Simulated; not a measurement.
**PH (triplet): trial inputs and their diagnosis at distance P1–H2 = 1.589 Å**

3 inputs are run for PH (triplet) as typed; the log has to tell whether the result can be used and what must change.

Method: the settings change from run to run; program: unnamed code, Gaussian basis.

19 further runs of the same task are left out: 1 for a known fault of the program, 16 that didn't finish, 2 set aside as unsound or not needed.

## (1) What is computed

The geometry derives from a PBE0/def2-TZVP stationary point (not a proven minimum). One bond is set to the value named and the two fragments are kept rigid.

2 atoms, charge 0, spin multiplicity 3.

Atoms are counted from 1 here; the program's logs count them from 0.

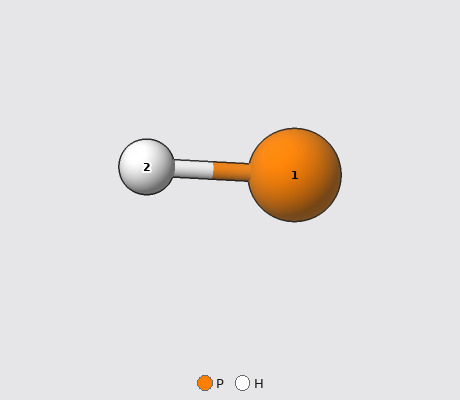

The structure; phosphorus orange, hydrogen white; atoms are numbered from 1 in the order of the file.

## (2) Try 1

The input, in.yaml:

```yaml
crystal:
  periodic: [false, false, false]
  atoms:
    - {symbol: P, position_ang: [0.000000, 0.000000, 0.000000]}
    - {symbol: H, position_ang: [0.000000, 0.000000, 1.589000]}
basis:
  gaussian: {orbitals: "6-31G*"}
magnetization: {spin_polarized: false, initial_magnetization: 2}
correlation: {method: mp2, frozen_orbitals: {P: 0}}
```

Started as:

```bash
$ dft run in.yaml --threads 1 --pin off --events-out ev --progress --plain --max-ram 2393MiB
```

Log:

```text
Functional definition: HF
  name "HF"
  cite "Fock, Z. Phys. 61, 126 (1930) doi:10.1007/BF01340294"
  parent pbe
  exchange = exact_x
  correlation = 0
Error: "frozen_orbitals" has no count for H
```

Run time: 0.06 s. Hardware: 1 thread of Intel Xeon at 2.50GHz, shared host.

**Diagnosis.** The run was refused. The frozen-orbital counts are incomplete or too large. To mend it, leave frozen_orbitals out, or give each element a count that its core has.

## (3) Try 2

The input, in.yaml:

```yaml
crystal:
  periodic: [false, false, false]
  atoms:
    - {symbol: P, position_ang: [0.000000, 0.000000, 0.000000]}
    - {symbol: H, position_ang: [0.000000, 0.000000, 1.589000]}
basis:
  gaussian: {orbitals: aug-cc-pVDZ}
magnetization: {spin_polarized: false, initial_magnetization: 2}
correlation: {method: sc_nevpt2, electrons: valence, active_space: {window: {electrons: 4, orbitals: 4}, states: [{multiplicity: 3, weights: [1, 1]}], root: 2}}
```

The command is unchanged.

Log:

```text
Error: the active space averages no state 2, counted from zero
```

It took 0.03 s on 1 thread of Intel Xeon at 2.50GHz, shared host.

Diagnosis: The run was refused. The root asked for lies beyond the states averaged. Cure: average more states or name a lower root.

## (4) Try 3

The input, in.yaml:

```yaml
crystal:
  periodic: [false, false, false]
  atoms:
    - {symbol: P, position_ang: [0.000000, 0.000000, 0.000000]}
    - {symbol: H, position_ang: [0.000000, 0.000000, 1.589000]}
basis:
  gaussian: {orbitals: 6-31G}
magnetization: {spin_polarized: false, initial_magnetization: 2}
correlation: {method: sc_nevpt2, electrons: all, active_space: {window: {electrons: 4, orbitals: 4}, places: [1, 2]}}
accuracy: high
```

The command is unchanged.

Log:

```text
Error: invalid value for `correlation.active_space`: name one of window, places and ras
```

It took 0.03 s on 1 thread of Intel Xeon at 2.50GHz, shared host.

What is wrong: The run was refused. The active space is defined twice. Fix: keep one definition.

## (5) Summary

```tsv
try	level	ended	cause	time
1	MP2 on ROHF/6-31G*	refused	the frozen-orbital counts are incomplete or too large	0.06 s
2	NEVPT2(4,4)/aug-cc-pVDZ	refused	the root asked for lies beyond the states averaged	0.03 s
3	NEVPT2(4,4)/6-31G	refused	the active space is defined twice	0.03 s
```

3 refused.
